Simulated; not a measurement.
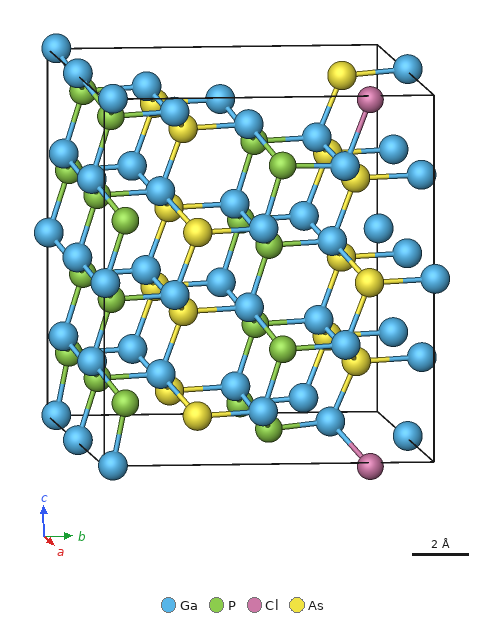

*The input geometry (ball-and-stick view of the cell of the calculation, seen slightly off an axis). An atom can appear more than once, as a periodic image.*

## Ga32As15P16Cl: single-point calculation (part 1 of 2)

Ga32As15P16Cl (defect cell, 64 atoms in the cell), computed with DFT PBE, scalar-relativistic, plane waves, PAW, spin-polarised.

The structure derives from a Materials Project entry.

## The input
```yaml
crystal:
  lattice:
    - [-7.860437, 1.0e-06, 1.0e-06]
    - [1.965109, 1.134556, -12.83453]
    - [1.0e-06, -13.614677, 0.0]
  atoms:
    - { symbol: Ga, position: [0.6229983595, 0.5026639345, 0.8748529704] }
    - { symbol: Ga, position: [0.1259475915, 0.501885077, 0.8748643277] }
    - { symbol: Ga, position: [0.375497451, 0.5025626739, 0.6238052889] }
    - { symbol: Ga, position: [0.2499411356, 0.0060441718, 0.7489180564] }
    - { symbol: Ga, position: [0.8762380443, 0.5044122286, 0.6250971842] }
    - { symbol: Ga, position: [0.7507855491, 0.0049448255, 0.7486447976] }
    - { symbol: Ga, position: [0.126560613, 0.5038111611, 0.3755260147] }
    - { symbol: Ga, position: [0.0005359839, 0.0036665387, 0.4992861304] }
    - { symbol: Ga, position: [0.6249106888, 0.5036703133, 0.3758132349] }
    - { symbol: Ga, position: [0.5008574909, 0.0044858957, 0.5002869695] }
    - { symbol: Ga, position: [0.8753573721, 0.5031697393, 0.1265268653] }
    - { symbol: Ga, position: [0.7495120781, 0.0061434479, 0.2513968178] }
    - { symbol: Ga, position: [0.3766988452, 0.504844702, 0.1264220434] }
    - { symbol: Ga, position: [0.2521032919, 0.0048070929, 0.251198667] }
    - { symbol: Ga, position: [0.5002421895, 0.0061204509, 0.0022007697] }
    - { symbol: Ga, position: [0.0049944367, 0.0258386736, 0.0019327373] }
    - { symbol: Ga, position: [0.811873174, 0.2456048512, 0.9377318413] }
    - { symbol: Ga, position: [0.3123044101, 0.2464666496, 0.9382022636] }
    - { symbol: Ga, position: [0.5616734291, 0.2456189832, 0.6868446848] }
    - { symbol: Ga, position: [0.4341469606, 0.7417052817, 0.8100696299] }
    - { symbol: Ga, position: [0.0613395509, 0.2453755741, 0.6868380131] }
    - { symbol: Ga, position: [0.9355274729, 0.7412514999, 0.8007434881] }
    - { symbol: Ga, position: [0.3115628079, 0.2448046152, 0.437318298] }
    - { symbol: Ga, position: [0.1863472069, 0.7452570145, 0.5619686462] }
    - { symbol: Ga, position: [0.8116796128, 0.2461182293, 0.4379088731] }
    - { symbol: Ga, position: [0.6876863274, 0.7449875651, 0.5624883719] }
    - { symbol: Ga, position: [0.0630646346, 0.2464566252, 0.1880363853] }
    - { symbol: Ga, position: [0.9354771813, 0.7432816232, 0.3132063965] }
    - { symbol: Ga, position: [0.5622979396, 0.24636573, 0.1882104955] }
    - { symbol: Ga, position: [0.437570636, 0.7464671306, 0.3130687589] }
    - { symbol: Ga, position: [0.6686802207, 0.7424105757, 0.0677789509] }
    - { symbol: Ga, position: [0.209846137, 0.7396258594, 0.0694321725] }
    - { symbol: P, position: [0.7618957115, 0.0613093327, 0.9201842324] }
    - { symbol: P, position: [0.2665229961, 0.0618799571, 0.9206149586] }
    - { symbol: P, position: [0.5148552934, 0.0621760966, 0.6711035411] }
    - { symbol: P, position: [0.3888586212, 0.5596399615, 0.7954637636] }
    - { symbol: P, position: [0.0145874526, 0.0619554371, 0.6704461044] }
    - { symbol: P, position: [0.888999325, 0.5601759209, 0.7979678107] }
    - { symbol: P, position: [0.2655162309, 0.0615416735, 0.4219142405] }
    - { symbol: P, position: [0.140425876, 0.5620192592, 0.5467813644] }
    - { symbol: P, position: [0.7651214131, 0.0625854006, 0.42218333] }
    - { symbol: P, position: [0.6408656036, 0.5619016961, 0.5470799035] }
    - { symbol: P, position: [0.0152034963, 0.0617725742, 0.1729492986] }
    - { symbol: P, position: [0.8899483298, 0.5607285968, 0.2971243508] }
    - { symbol: P, position: [0.5152168165, 0.0628526382, 0.1723678588] }
    - { symbol: P, position: [0.3908293064, 0.5630693958, 0.2968818501] }
    - { symbol: P, position: [0.6410489292, 0.5611073423, 0.0457959336] }
    - { symbol: P, position: [0.1396774239, 0.5597664394, 0.0461225491] }
    - { symbol: Cl, position: [0.9567177557, 0.8144404813, 0.9839362984] }
    - { symbol: As, position: [0.4544283735, 0.8146080496, 0.9806586405] }
    - { symbol: As, position: [0.70102737, 0.8135549009, 0.7350783909] }
    - { symbol: As, position: [0.5787148213, 0.3117081857, 0.859018285] }
    - { symbol: As, position: [0.2049883025, 0.8144801108, 0.7346114317] }
    - { symbol: As, position: [0.078070978, 0.3110374508, 0.8591203436] }
    - { symbol: As, position: [0.454154026, 0.8130979387, 0.4857676609] }
    - { symbol: As, position: [0.328018846, 0.3117872272, 0.6090223946] }
    - { symbol: As, position: [0.9534153722, 0.812610736, 0.4844782613] }
    - { symbol: As, position: [0.8286274093, 0.3133681029, 0.6098344209] }
    - { symbol: As, position: [0.2019212913, 0.8134782691, 0.2358654763] }
    - { symbol: As, position: [0.078473288, 0.3125444031, 0.3599816951] }
    - { symbol: As, position: [0.7059461986, 0.8149043687, 0.2356692082] }
    - { symbol: As, position: [0.5782289301, 0.3126753214, 0.3599288706] }
    - { symbol: As, position: [0.828892789, 0.3120335821, 0.1094325601] }
    - { symbol: As, position: [0.3293931363, 0.3131845012, 0.1098207429] }
magnetization:
  spin_polarized: true
basis:
  ecutwfc: 420
  fft_grid_basis: typed
kpoints:
  mp_grid: { grid: [2, 1, 1] }
hamiltonian:
  xc: pbe
  pseudopotentials: { kind: paw }
scf:
  occupations: { method: gaussian, width: 0.05 }
  n_extra_bands: 23
output:
  forces: true
  stress: false
  eigenvalues: true
  bader: false
  write_density: false
  volumetric_format: npy
  populations: true
  band_densities:
    - { e_range: [-0.25, 0.25] }
    - { e_range: [-1.2, 0.0] }
    - { e_range: [0.0, 1.2] }
  dos:
    e_range: [-30, 8]
    de: 0.02
    method: { smearing: { sigma: 0.03, scheme: gaussian } }
    projected: { site_lists: { As: [As], Cl: [Cl], Ga: [Ga], P: [P] } }
checkpoint:
  read: start.run
  write: ck
  compress: false
  write_wavefunctions: false
  write_every: 100000
```

Hardware: 8 threads of Arm Neoverse N1, 98 GiB of memory available, shared host.

Launched with:
```bash
dft run input.yaml --threads 8 --pin off --max-ram 16384MiB --backend cpu --events-out ev --progress --plain --runs-dir out
```

## What the program printed
```
Warning: checkpoint.read: spin seed differs: saved 52ca8cf5e7ed…, current ec00cef56297…; the loaded state replaces the seed-built initial guess (but the starting_ns of a DFT+U solve that opens without the state's occupation matrices), so the run may converge into the producing seed's basin, or, where the symmetry group that follows from this deck's starting moments and starting_ns does not hold the saved magnetisation, lose that magnetisation at its first build. Where atoms have moved since the state was saved, this difference can also decide whether moments are moved with them. A self-consistent run of this deck without the state starts from its starting moments and, under a DFT+U term, its starting_ns
scf.n_extra_bands = 23 over 364 filled bands (N_el = 728.0): the run solves 387 bands
Engine: dft, aarch64-unknown-linux-gnu
Pseudopotentials: kind: paw
Pseudopotential: Ga, paw, valence charge 13, recommended cutoff 420 eV (normal), Ga.paw
Pseudopotential: P, paw, valence charge 5, recommended cutoff 420 eV (normal), P.paw
Pseudopotential: Cl, paw, valence charge 7, recommended cutoff 420 eV (normal), Cl.paw
Pseudopotential: As, paw, valence charge 15, recommended cutoff 420 eV (normal), As.paw
Functional definition: PBE
  parameter kappa = 0.804
  parameter beta = 0.06672455060314922
  exchange = pbe_x(kappa = kappa, mu = beta*pi^2/3)
  correlation = pbe_c(beta = beta)
Crystal: 64 atoms, lattice volume = 1373.517 Å³
Basis set: ecut = 420 eV, 26857 PW (Γ), exchange–correlation on 108×180×192 points (8 copies of the dense FFT grid, shifted against one another)
Bands: 387, of which v1, the nominal top of the filled ones, is band 364 counted from 1 (363 counted from 0)
Symmetry: 1 space group operations
Space group: P1 (ITA 1), of the structure as read, at distance tolerance 1.1e-4 Å
k-points: 2
Non-local potential: Ga, projectors of the file, l = 0: 2, l = 1: 2, l = 2: 3, l = 3: 1
Non-local potential: P, projectors of the file, l = 0: 2, l = 1: 2, l = 2: 2
Non-local potential: Cl, projectors of the file, l = 0: 2, l = 1: 2, l = 2: 2
Non-local potential: As, projectors of the file, l = 0: 2, l = 1: 2, l = 2: 3, l = 3: 1
PAW form: soft (Blöchl's): semilocal exchange-correlation on the pseudo side does not see the compensation charge
PAW one-centre angular grid: Ga, 590 points (default); XC on 64 Gauss nodes
PAW one-centre angular grid: P, 110 points (default); XC on 64 Gauss nodes
PAW one-centre angular grid: Cl, 110 points (default); XC on 64 Gauss nodes
PAW one-centre angular grid: As, 590 points (default); XC on 64 Gauss nodes
Initial density: read from a saved state, or passed on in memory by an earlier SCF of this step, an earlier step, the calling program or the single point that the run made first
Stability of the state it starts from, as read at its close in the collinear treatment: not read negative (Ritz values of 1 − χ₀K, real part plus size of imaginary part, from 0.93 to 0.99, by its mixing steps under no symmetry); its run was given moments
Initial wavefunctions: pseudopotential atomic-orbital guess
Functional: x = pbe(κ = 0.804, μ = 0.2195149727645171), c = pbe(β = 0.06672455060314922)
iter 1 solved again at ethr=4.18e-8 eV; its pass at ethr=3.10e-3 eV (dr2=3.04e-4 eV) is discarded
SCF iter   1: F=—  HF=-207090.356875 eV  |F-HF|=—  |Δ(HF+E_count)|=         —  Δρ=6.21e-7 (↑6.21e-7 ↓6.13e-7)  dr2=2.98e-8  dr2_m=8.33e-12  M=0.000 μB ∫|m|=0.000 μB  β_m=0.30  ethr=4.18e-8  ⟨swp⟩=5.0  Hψ=11172  notcnv=0
eigensolver tolerance schedule: the retry pair's looser diagonalisation over-reported the residual by 10189.71 of it (diagonalisation noise at 0.16 of the residual, at the tolerance the schedule requests for it); recorded, not acted on — ethr = c·dr2/N_el stays at c = 1.0e-1
preconditioner: auto → Resta (q_TF=auto, 2.454 Å⁻¹)  ε∞=4.6  [insulator: Δε(μ)=0.234 eV  Ē_g=12.736 eV  σ=0.050 eV  W_gap=1.00  n_scr=332 (ndim 8)  ℏωp=24.1 eV  f_vac=0.036  D(μ)=0.09/eV (n_scr^D=0)  ε∞_Penn≈4.6]
spin=Collinear: Resta preconditioning applied to the charge; magnetization (m = ρ↑ − ρ↓) channel mixes plain (no charge-response kernel on spin).
SCF iter   2: F=—  HF=-207090.357000 eV  |F-HF|=—  |Δ(HF+E_count)|=   1.24e-4  Δρ=4.17e-7 (↑4.17e-7 ↓4.09e-7)  dr2=1.42e-8  dr2_m=4.91e-12  M=-0.000 μB ∫|m|=0.000 μB  β_m=0.43  ethr=4.10e-12  ⟨swp⟩=9.0  Hψ=7076  notcnv=0
SCF iter   3: F=-207090.357000 eV  HF=-207090.357000 eV  |F-HF|=1.18e-8  |Δ(HF+E_count)|=   1.05e-8  Δρ=2.89e-7 (↑2.89e-7 ↓2.84e-7)  dr2=6.98e-9  dr2_m=2.00e-12  M=-0.000 μB ∫|m|=0.000 μB  ethr=1.96e-12  ⟨swp⟩=1.0  Hψ=4572  notcnv=0
SCF 1 converged in 3 iterations: F = -207090.357000 eV  dr2 = 6.98e-9
  greatest PAW one-centre occupation: 0.999 electrons in one spin orbital (limit 2), on the As atom at site 49 (counted from 0), in its partial waves of l = 2
NSCF: frozen V_eff on 2 k-points
SCF converged after 3 iterations
Magnetization: -0.0000 μB (364.0000 up, 364.0000 down)
Absolute magnetization: 0.0000 μB (∫|ρ↑−ρ↓|, with the PAW one-centre terms)
Spin contamination: 0.0000 ħ² per cell (⟨S²⟩ above its minimum at these occupations)
Per-site moments (μB) at R_I (Å): [(4.407638178881969e-10, 0.9812644244936551), (1.175230491878512e-8, 0.9829813164471239), (1.9806672966349146e-8, 0.9837665237823808), (-1.0310732924043121e-8, 0.9793686123148861), (3.875016281230888e-9, 0.9821692942319962), (-2.8704175707490065e-9, 0.9812406353632952), (9.83741318663704e-9, 0.9840391610307933), (7.3440742664476154e-9, 0.9832316250322763), (2.356319721019715e-8, 0.9841356970247888), (-1.2878993001797244e-8, 0.9810707377284477), (1.8586653732286682e-8, 0.9797427120869266), (-6.4345160428053665e-9, 0.9794401648223091), (2.4053214501562033e-9, 0.9798158052553959), (-2.416961481658525e-9, 0.9793955100998658), (-1.4991593767810825e-8, 0.9764614401741634), (-6.060012105202674e-8, 0.9626156192403273), (-3.5911798670784353e-9, 0.9758649291534227), (-6.3775325427238406e-9, 0.9773260809557527), (-8.134986120949127e-9, 0.9711996254413299), (-9.317781176224656e-9, 0.9639036712863011), (-6.686062089602414e-9, 0.9710951251291937), (-2.776229224274397e-8, 0.9611580327429353), (-1.6669788045998461e-9, 0.97023921435928), (-5.156880661681347e-9, 0.9701054774792672), (-3.992708527498337e-9, 0.9716729708621252), (-4.858503586939548e-9, 0.9693075185713581), (-3.230252809134093e-9, 0.9777791803590901), (-8.54508868856577e-9, 0.9664925728113218), (-7.669031230833389e-10, 0.9715757330795238), (-8.559211299224406e-9, 0.9709698417898313), (-6.5867308094841095e-9, 0.9623513333124722), (-2.0003590595723483e-8, 0.9568618061566353), (2.7443617985432937e-8, 0.9638577548656785), (1.47218724274822e-8, 0.9649092983137766), (-6.26894671486675e-9, 0.9711996254413299), (2.6743765310565343e-9, 0.9639036712863011), (-7.526566502699176e-9, 0.9710951251291937), (4.389789056121152e-8, 0.9611580327429353), (-4.704945400735362e-9, 0.97023921435928), (-7.43720313094581e-10, 0.9701054774792672), (-1.5100186887316037e-8, 0.9716729708621252), (1.068055772799644e-8, 0.9693075185713581), (2.7074644309398856e-8, 0.9626156192403273), (-1.2939107830782783e-9, 0.9664925728113218), (1.3822119794849037e-9, 0.9715757330795238), (-1.622448079646248e-8, 0.9709698417898313), (4.502370076004689e-8, 0.9623513333124722), (7.844283463516287e-8, 0.9568618061566353), (-3.6465818717262333e-7, 1.067424216923608), (-4.865330790395376e-9, 0.9892289632349107), (2.7885994263474244e-8, 0.9896086857482954), (9.173019955062232e-9, 0.9992673105750024), (2.955846594519881e-8, 0.9889575332371625), (2.867766051099366e-9, 0.999236449520312), (1.8467638294211174e-8, 1.0009325069309711), (7.054372674929401e-9, 0.9980761868911274), (7.955753673747775e-9, 0.9992788761833223), (7.452125399565806e-9, 0.9996246223116156), (4.48979124534021e-8, 0.9851088147137876), (7.778340501483996e-9, 0.9980695764229751), (4.060028929646596e-8, 0.9886106269434984), (5.18606286142951e-9, 0.9971873670175748), (-2.601562775692919e-9, 0.9972633265743058), (3.833778616541202e-9, 0.9972456620036648)]
Free energy (F): -207090.357000 eV
Harris-Foulkes:  -207090.357000 eV  (|F-HF|=1.18e-8)
Internal energy: -207090.356884 eV  (E = F + TS)
E sigma→0 (E₀):  -207090.356942 eV
Entropy (-TS):   -0.000116 eV (-0.002 meV/atom)
Fermi energy:    8.732857 eV
--- Per-component energies (eV) ---
  E_band       = -5753.594082
  E_kinetic    = 6552.586006
  E_local      = -100872.772428  (includes V_loc(G=0)·N_el)
  E_nonlocal   = 4104.173985
  E_hartree    = 49201.330861
  E_xc         = -4498.242460
  E_vxc        = -4149.491469  (∫ρ·V_xc dr)
  E_paw        = -100937.696721  (= ΣΔE_a)
  E_vpaw       = -9790.747774  (= ΣTr[D̂ρ^β])
  E_aug_tail   = -0.003562  (compensation charges beyond the density's cutoff)
  E_ewald      = -60639.732567
  E_smearing   = -0.000116  (= −TS)
  E_closure    = 0.000000  (closes the sum)
  Σ components = -207090.357000   (vs F -207090.357000, Δ=0.00e0)
--- Forces (eV/Å), atoms counted from 1 ---
  atom   1  Ga    -0.00274055    -0.00110369    -0.00200063
  atom   2  Ga     0.00483279     0.00063113     0.00318011
  atom   3  Ga    -0.00002224    -0.00652102    -0.00117311
  atom   4  Ga     0.00049106    -0.00210410    -0.00277750
  atom   5  Ga     0.00149082     0.00435284    -0.00017052
  atom   6  Ga     0.00093132    -0.00330556    -0.00297231
  atom   7  Ga     0.00040677    -0.00243717    -0.00134519
  atom   8  Ga     0.00023757    -0.00269778    -0.00830576
  atom   9  Ga    -0.00004893    -0.00351933     0.00077814
  atom  10  Ga     0.00168690    -0.00243303    -0.00633735
  atom  11  Ga     0.00090140     0.00815226     0.00179122
  atom  12  Ga     0.00302271     0.00391757    -0.00296170
  atom  13  Ga    -0.00213712    -0.00482173     0.00414659
  atom  14  Ga    -0.00269681     0.00511188    -0.00351032
  atom  15  Ga     0.00101621    -0.00356932    -0.00258919
  atom  16  Ga     0.00267582     0.00391307    -0.01147510
  atom  17  Ga     0.00392641     0.00078358    -0.00793071
  atom  18  Ga    -0.00547270     0.00351738    -0.00420800
  atom  19  Ga    -0.00025388    -0.00035552     0.00192115
  atom  20  Ga    -0.00191867    -0.00040201     0.00576412
  atom  21  Ga     0.00114942    -0.00003328     0.00058045
  atom  22  Ga     0.00048281    -0.00668242    -0.00301567
  atom  23  Ga    -0.00181281     0.00169159     0.00290871
  atom  24  Ga     0.00144457     0.00004501     0.00285498
  atom  25  Ga     0.00135872    -0.00059784     0.00177274
  atom  26  Ga    -0.00188302     0.00268744     0.00441540
  atom  27  Ga     0.00010707    -0.00503763    -0.01426612
  atom  28  Ga     0.00101102     0.00353776     0.00672997
  atom  29  Ga    -0.00099393    -0.00148915    -0.00257614
  atom  30  Ga    -0.00074909    -0.00072556     0.00282885
  atom  31  Ga    -0.00635009    -0.00225796     0.00004746
  atom  32  Ga     0.00389315    -0.00742155     0.00654104
  atom  33  P     -0.00360257    -0.00017910     0.01264732
  atom  34  P      0.00212218    -0.00017903     0.00737884
  atom  35  P     -0.00033845     0.00216244    -0.00284801
  atom  36  P     -0.00389269     0.00274104    -0.00535766
  atom  37  P     -0.00066554     0.00364815     0.00013186
  atom  38  P      0.00277154    -0.01274659    -0.00125869
  atom  39  P      0.00037602    -0.00140973     0.00332014
  atom  40  P     -0.00036473     0.00511041    -0.00309375
  atom  41  P     -0.00026912    -0.00103999     0.00172481
  atom  42  P     -0.00036580     0.00237407     0.00041497
  atom  43  P      0.00015546    -0.00306523     0.01428049
  atom  44  P     -0.00175729    -0.00055776    -0.00555842
  atom  45  P     -0.00063110    -0.00185715     0.00882639
  atom  46  P      0.00193308     0.00199567    -0.00081513
  atom  47  P     -0.00850999     0.00459601    -0.00390653
  atom  48  P      0.00964033     0.00242004    -0.00558606
  atom  49  Cl     0.00022823     0.00189299    -0.00276988
  atom  50  As     0.00174692     0.00267025    -0.00005007
  atom  51  As     0.00211130     0.00067504     0.00609589
  atom  52  As     0.00163504    -0.00168108    -0.00388173
  atom  53  As    -0.00106430     0.00254222     0.00327553
  atom  54  As    -0.00168686    -0.00165096     0.00184361
  atom  55  As    -0.00050167    -0.00145133     0.00232721
  atom  56  As    -0.00115777     0.00356533    -0.00008489
  atom  57  As    -0.00078367    -0.00116334     0.00642863
```

Cost: the run behind this (64 atoms in its input, 3 SCF iterations) took 5.5 min on 8 threads of Arm Neoverse N1. The machine was shared, and the program was a development build.
